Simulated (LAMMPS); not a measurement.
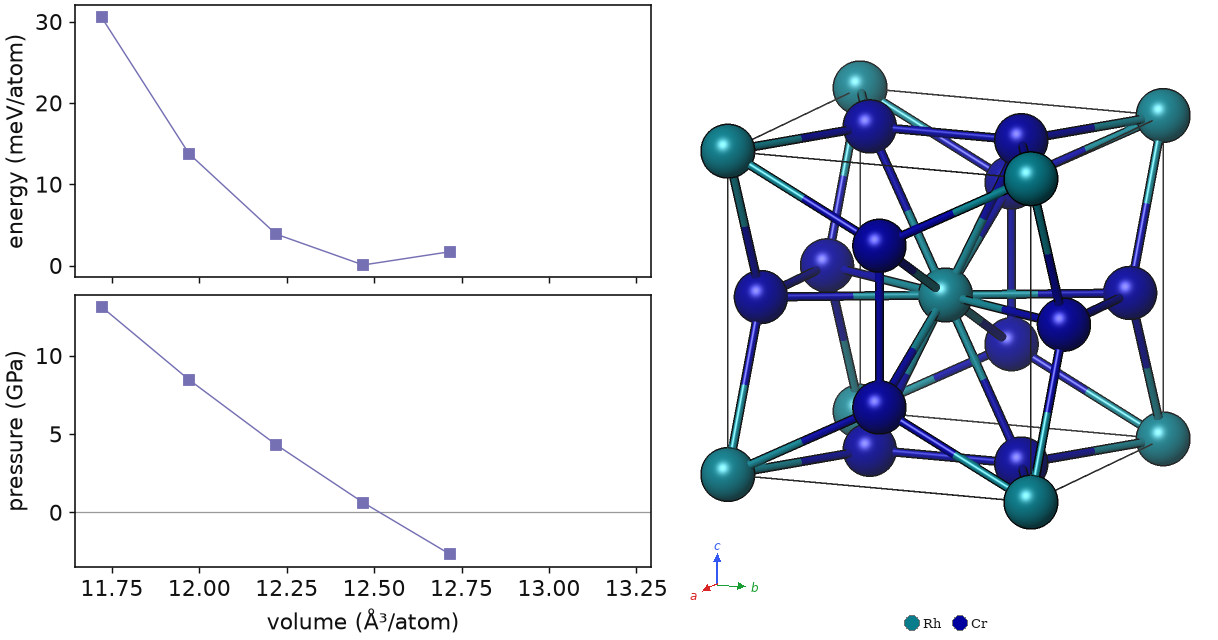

The figure shows the energy and pressure against volume for Cr₃Rh, space group Pm-3n (No. 223). The conventional cell is drawn beside the plot.

Cell as given: a = 4.638 Å, b = 4.638 Å, c = 4.638 Å, α = 90.00°, β = 90.00°, γ = 90.00°; 8 atoms.

Computed with LAMMPS 22 Jul 2025 update 4: interatomic potential or force field; energies at scaled volumes of the given cell, shape and fractions fixed unless a setting frees them, counted from the fit's minimum, third-order Birch-Murnaghan fit.

| setting | value |
| --- | --- |
| method | MEAM |
| potentials | library.meam |

The points at volume 12.97 Å³/atom and 13.22 Å³/atom are left out of the plot. What values does the calculation give there?

```
volume (Å³/atom)  energy (meV/atom)  pressure (GPa)
           12.97               8.24           -5.63
           13.22              19.09           -8.26
```

Limits of the calculation: cross terms by mixing rule.

Run time: the LAMMPS run behind this took 0.09 s (wall time) on one thread of Arm Neoverse V2. The command was `lmp -in in.lammps -log none -nocite`. The host was shared with other jobs, which can slow a run.
